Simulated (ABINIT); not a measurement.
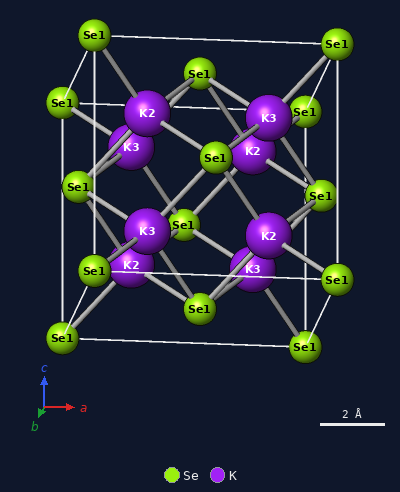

*The structure (ball-and-stick view of the cell 4 times as large as that of the calculation, set on its symmetry axes, seen at an oblique angle; atoms are numbered from 1 in the order of the input).*

Near neighbours in the crystal (not all of them lie inside the picture): Se has 8 K at 3.32 Å; K has 4 Se at 3.32 Å.

# K2Se: positron calculation (part 1 of 2)

System: K2Se (3 atoms in the cell).
Method: Kohn-Sham DFT of a periodic cell, LDA, JTH PAW LDA v2.0, no spin polarisation (ABINIT 10.8.3).

The structure derives from an entry of the Crystallography Open Database.

**Input file**
```
# Datasets
ndtset 2

# Pseudopotentials
pp_dirpath "./"
pseudos "Se.LDA_PW-JTH.xml, K.LDA_PW-JTH.xml"

# Structure
acell 3*1.0
rprim
     0.0000000000     7.2527688663     7.2527688663
     7.2527688663     0.0000000000     7.2527688663
     7.2527688663     7.2527688663     0.0000000000
ntypat 2
znucl 34 19
natom 3
typat 1 2 2
xred
            0.0            0.0            0.0
            3/4            3/4            3/4
            1/4            1/4            1/4

# Plane-wave basis
ecut 12.0
pawecutdg 24.0

# Exchange and correlation
ixc 7

# SCF cycle
nstep 80

# Output
iomode 3
prteig 0
prtebands 0
prtwf 0

# Dataset 1: electrons
kptopt1 1
ngkpt1 4 4 4
nshiftk1 1
shiftk1 0.0 0.0 0.0
nband1 16
occopt1 3
tsmear1 0.00183747
tolvrs1 1.0e-10
prtden1 1

# Dataset 2: positron in the electrons' density
positron2 1
ixcpositron2 31
getden2 1
kptopt2 0
nkpt2 1
kpt2 0.0 0.0 0.0
nband2 1
occopt2 2
occ2 1.0
posocc2 1.0
toldfe2 1.0e-9
optforces2 0
optstress2 0
prtden2 0
```

Run as:
```bash
abinit run.abi > log 2>&1
```

**What the program printed**
```
.Version 10.8.3 of ABINIT
 DATASET    1 : space group Fm -3 m (#225); Bravais cF (face-center cubic)
================================================================================
 Values of the parameters that define the memory need for DATASET  1.
     intxc =       0    ionmov =       0      iscf =      17    lmnmax =      13
     lnmax =       5     mgfft =      32  mpssoang =       3    mqgrid =    3001
     natom =       3  nloc_mem =       2    nspden =       1   nspinor =       1
    nsppol =       1      nsym =      48    n1xccc =       1    ntypat =       2
    occopt =       3   xclevel =       1
       mpw =        1540          nfft =       32768          nkpt =           8
 PAW method is used; the additional fine FFT grid is defined by:
   mgfftf=        48    nfftf =    110592
================================================================================
================================================================================

 DATASET    2 : space group Fm -3 m (#225); Bravais cF (face-center cubic)
================================================================================
 Values of the parameters that define the memory need for DATASET  2.
     intxc =       0    ionmov =       0      iscf =      17    lmnmax =      13
     lnmax =       5     mgfft =      32  mpssoang =       3    mqgrid =    3001
     natom =       3  nloc_mem =       2    nspden =       1   nspinor =       1
    nsppol =       1      nsym =      48    n1xccc =       1    ntypat =       2
    occopt =       2   xclevel =       1
       mpw =         730          nfft =       32768          nkpt =           1
 PAW method is used; the additional fine FFT grid is defined by:
   mgfftf=        48    nfftf =    110592
================================================================================
================================================================================

--------------------------------------------------------------------------------
------------- Echo of variables that govern the present computation ------------
--------------------------------------------------------------------------------
 -outvars: echo values of preprocessed input variables --------
            acell      1.0000000000E+00  1.0000000000E+00  1.0000000000E+00 Bohr
              amu      7.89600000E+01  3.90983000E+01
             ecut      1.20000000E+01 Hartree
           getden1          0
           getden2          1
              ixc           7
      ixcpositron1          1
      ixcpositron2         31
           jdtset        1    2
           kptopt1          1
           kptopt2          0
         kptrlatt        4    0    0      0    4    0      0    0    4
          kptrlen1     4.10278564E+01
          kptrlen2     3.00000000E+01
            natom           3
            nband1         16
            nband2          1
           ndtset           2
            ngfft          32      32      32
          ngfftdg          48      48      48
             nkpt1          8
             nkpt2          1
            nstep          80
             nsym          48
           ntypat           2
           occopt1          3
           occopt2          2
        optforces1          2
        optforces2          0
        optstress1          1
        optstress2          0
        pawecutdg      2.40000000E+01 Hartree
         positron1          0
         positron2          1
           prtden1          1
           prtden2          0
        prtebands           0
           prteig           0
            prtwf           0
            rprim      0.0000000000E+00  7.2527688663E+00  7.2527688663E+00
                       7.2527688663E+00  0.0000000000E+00  7.2527688663E+00
                       7.2527688663E+00  7.2527688663E+00  0.0000000000E+00
           shiftk1     0.00000000E+00  0.00000000E+00  0.00000000E+00
           shiftk2     5.00000000E-01  5.00000000E-01  5.00000000E-01
          spgroup         225
           toldfe1     0.00000000E+00 Hartree
           toldfe2     1.00000000E-09 Hartree
           tolvrs1     1.00000000E-10
           tolvrs2     0.00000000E+00
           tsmear1     1.83747000E-03 Hartree
           tsmear2     1.00000000E-02 Hartree
            typat      1  2  2
           useylm           1
           xangst      0.0000000000E+00  0.0000000000E+00  0.0000000000E+00
                       5.7569999961E+00  5.7569999961E+00  5.7569999961E+00
                       1.9189999987E+00  1.9189999987E+00  1.9189999987E+00
            xcart      0.0000000000E+00  0.0000000000E+00  0.0000000000E+00
                       1.0879153299E+01  1.0879153299E+01  1.0879153299E+01
                       3.6263844332E+00  3.6263844331E+00  3.6263844332E+00
             xred      0.0000000000E+00  0.0000000000E+00  0.0000000000E+00
                       7.5000000000E-01  7.5000000000E-01  7.5000000000E-01
                       2.5000000000E-01  2.5000000000E-01  2.5000000000E-01
            znucl       34.00000   19.00000

================================================================================

 chkinp: Checking input parameters for consistency, jdtset=   1.

 chkinp: Checking input parameters for consistency, jdtset=   2.

================================================================================
== DATASET  1 ==================================================================

--- !DatasetInfo
iteration_state: {dtset: 1, }
dimensions: {natom: 3, nkpt: 8, mband: 16, nsppol: 1, nspinor: 1, nspden: 1, mpw: 1540, }
cutoff_energies: {ecut:  12.0, pawecutdg:  24.0, }
electrons: {nelect:   2.40000000E+01, charge:   0.00000000E+00, occopt:   3.00000000E+00, tsmear:   1.83747000E-03, }
meta: {optdriver: 0, ionmov: 0, optcell: 0, iscf: 17, paral_kgb: 0, }
...

 Exchange-correlation functional for the present dataset will be:
  LDA: Perdew-Wang 92 LSD fit to Ceperley-Alder data - ixc=7
  J.P.Perdew and Y.Wang, PRB 45, 13244 (1992)

 Real(R)+Recip(G) space primitive vectors, cartesian coordinates (Bohr,Bohr^-1):
 R(1)=  0.0000000  7.2527689  7.2527689  G(1)= -0.0689392  0.0689392  0.0689392
 R(2)=  7.2527689  0.0000000  7.2527689  G(2)=  0.0689392 -0.0689392  0.0689392
 R(3)=  7.2527689  7.2527689  0.0000000  G(3)=  0.0689392  0.0689392 -0.0689392
 Unit cell volume ucvol=  7.6302981E+02 bohr^3
 Angles (23,13,12)=  6.00000000E+01  6.00000000E+01  6.00000000E+01 degrees

 Coarse grid specifications (used for wave-functions):

 getcut: wavevector=  0.0000  0.0000  0.0000  ngfft=  32  32  32
         ecut(hartree)=     12.000   => boxcut(ratio)=   2.00067

 Fine grid specifications (used for densities):

 getcut: wavevector=  0.0000  0.0000  0.0000  ngfft=  48  48  48
         ecut(hartree)=     24.000   => boxcut(ratio)=   2.12203

--- Pseudopotential description ------------------------------------------------
- pspini: atom type   1  psp file is ./Se.LDA_PW-JTH.xml
 Pseudopotential format is: paw10
 basis_size (lnmax)=  4 (lmn_size=  8), orbitals=   0   0   1   1
 Spheres core radius: rc_sph= 2.21132333
 Shapefunction is BESSEL type: shapef(r,l)=aa(1,l)*jl(q(1,l)*r)+aa(2,l)*jl(q(2,l)*r)
 Radius for shape functions =  2.00656599
 Compensation charge density is not taken into account in XC energy/potential

- pspini: atom type   2  psp file is ./K.LDA_PW-JTH.xml
 Pseudopotential format is: paw10
 basis_size (lnmax)=  5 (lmn_size= 13), orbitals=   0   0   1   1   2
 Spheres core radius: rc_sph= 2.10865939
 Shapefunction is SIN type: shapef(r)=[sin(pi*r/rshp)/(pi*r/rshp)]**2
 Radius for shape functions =  2.00653367
 Compensation charge density is not taken into account in XC energy/potential

   1.34727959E+03                                ecore*ucvol(ha*bohr**3)
--------------------------------------------------------------------------------

================================================================================

--- !BeginCycle
iteration_state: {dtset: 1, }
solver: {iscf: 17, nstep: 80, nline: 4, wfoptalg: 10, }
tolerances: {tolvrs: 1.00E-10, }
...

     iter   Etot(hartree)      deltaE(h)  residm     nres2
 ETOT  1  -66.585422945825    -6.659E+01 2.430E-01 1.300E+01
 ETOT  2  -66.927200248598    -3.418E-01 9.899E-03 7.392E+00
 ETOT  3  -66.909687668017     1.751E-02 8.754E-04 2.193E+00
 ETOT  4  -66.903860465754     5.827E-03 3.069E-04 1.860E-01
 ETOT  5  -66.903320135267     5.403E-04 1.287E-04 1.885E-02
 ETOT  6  -66.903368072433    -4.794E-05 4.462E-05 7.868E-04
 ETOT  7  -66.903401139986    -3.307E-05 2.006E-05 1.538E-03
 ETOT  8  -66.903401495718    -3.557E-07 6.051E-06 1.306E-04
 ETOT  9  -66.903404046693    -2.551E-06 3.094E-06 1.086E-04
 ETOT 10  -66.903403905830     1.409E-07 9.013E-07 1.409E-06
 ETOT 11  -66.903403918919    -1.309E-08 5.506E-07 1.728E-06
 ETOT 12  -66.903403916730     2.189E-09 1.361E-07 4.835E-08
 ETOT 13  -66.903403916881    -1.509E-10 9.338E-08 2.008E-08
 ETOT 14  -66.903403916834     4.704E-11 2.102E-08 4.778E-11

 At SCF step   14       nres2   =  4.78E-11 < tolvrs=  1.00E-10 =>converged.

 Cartesian components of stress tensor (hartree/bohr^3)
  sigma(1 1)=  5.35807027E-05  sigma(3 2)=  0.00000000E+00
  sigma(2 2)=  5.35807027E-05  sigma(3 1)=  0.00000000E+00
  sigma(3 3)=  5.35807027E-05  sigma(2 1)=  0.00000000E+00

--- !ResultsGS
iteration_state: {dtset: 1, }
comment   : Summary of ground state results
lattice_vectors:
- [  0.0000000,   7.2527689,   7.2527689, ]
- [  7.2527689,   0.0000000,   7.2527689, ]
- [  7.2527689,   7.2527689,   0.0000000, ]
lattice_lengths: [  10.25696,   10.25696,   10.25696, ]
lattice_angles: [ 60.000,  60.000,  60.000, ] # degrees, (23, 13, 12)
lattice_volume:   7.6302981E+02
convergence: {deltae:  4.704E-11, res2:  4.778E-11, residm:  2.102E-08, diffor: null, }
etotal    :  -6.69034039E+01
entropy   :   0.00000000E+00
fermie    :   3.94331412E-02
cartesian_stress_tensor: # hartree/bohr^3
- [  5.35807027E-05,   0.00000000E+00,   0.00000000E+00, ]
- [  0.00000000E+00,   5.35807027E-05,   0.00000000E+00, ]
- [  0.00000000E+00,   0.00000000E+00,   5.35807027E-05, ]
pressure_GPa:  -1.5764E+00
xred      :
- [  0.0000E+00,   0.0000E+00,   0.0000E+00, Se]
- [  7.5000E-01,   7.5000E-01,   7.5000E-01,  K]
- [  2.5000E-01,   2.5000E-01,   2.5000E-01,  K]
cartesian_forces: # hartree/bohr
- [ -2.41704136E-32,  -1.69192895E-31,   1.93363309E-31, ]
- [  1.93363309E-31,  -9.66816545E-32,  -2.41704136E-31, ]
- [ -1.69192895E-31,   2.65874550E-31,   4.83408272E-32, ]
force_length_stats: {min:   2.58069398E-31, max:   3.24280127E-31, mean:   3.00393059E-31, }
...

 Integrated electronic density in atomic spheres:
 ------------------------------------------------
 Atom  Sphere_radius  Integrated_density
    1        2.21132          3.95531018
    2        2.10866          7.15275187
    3        2.10866          7.15275187

================================================================================

 ----iterations are completed or convergence reached----

 Mean square residual over all n,k,spin=   29.803E-11; max=  21.017E-09
 reduced coordinates (array xred) for    3 atoms
       0.000000000000      0.000000000000      0.000000000000
       0.750000000000      0.750000000000      0.750000000000
       0.250000000000      0.250000000000      0.250000000000
 rms dE/dt=  1.7354E-30; max dE/dt=  2.6295E-30; dE/dt below (all hartree)
    1       0.000000000000      0.000000000000      0.000000000000
    2       0.000000000000      0.000000000000     -0.000000000000
    3      -0.000000000000      0.000000000000     -0.000000000000

 cartesian coordinates (angstrom) at end:
    1      0.00000000000000     0.00000000000000     0.00000000000000
    2      5.75699999608350     5.75699999608350     5.75699999608350
    3      1.91899999869450     1.91899999869450     1.91899999869450
```

Timing: the ABINIT run behind this (3 atoms in its input) took 7.7 s of wall time on one thread of Arm Neoverse V2. The host was shared, so the time is rough.
